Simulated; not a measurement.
# Structure of Bi₂WO₆

Bi₂WO₆ (space group Aea2, No. 41), a = 5.495 Å, b = 16.570 Å and c = 5.518 Å. The picture shows the structure after relaxing cell and atoms with r²SCAN.

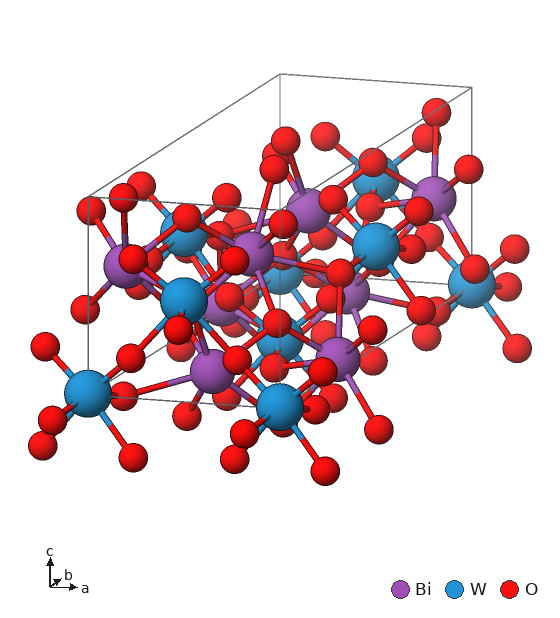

The frame is the conventional cell. Atoms beyond the cell are drawn where they complete the neighbours of those inside.

**How many O atoms surround each Bi, and how far away?** Six O, 2.17–2.59 Å away.

**How many O atoms surround each W, and how far away?** Six O, four at 1.79–1.87 Å and two at 2.17 Å.

The structure is taken as given: this run doesn't tell whether it is the form that the compound takes at room conditions.

Cost of the run (cell relaxation, r2SCAN, Bi2WO6, 18 atoms, k-mesh 5×5×5, cutoff 500 eV): 3.2 min of wall time on 4 threads of Intel Xeon Platinum 8175M at 2.50GHz (Skylake/Cascade Lake), shared host.
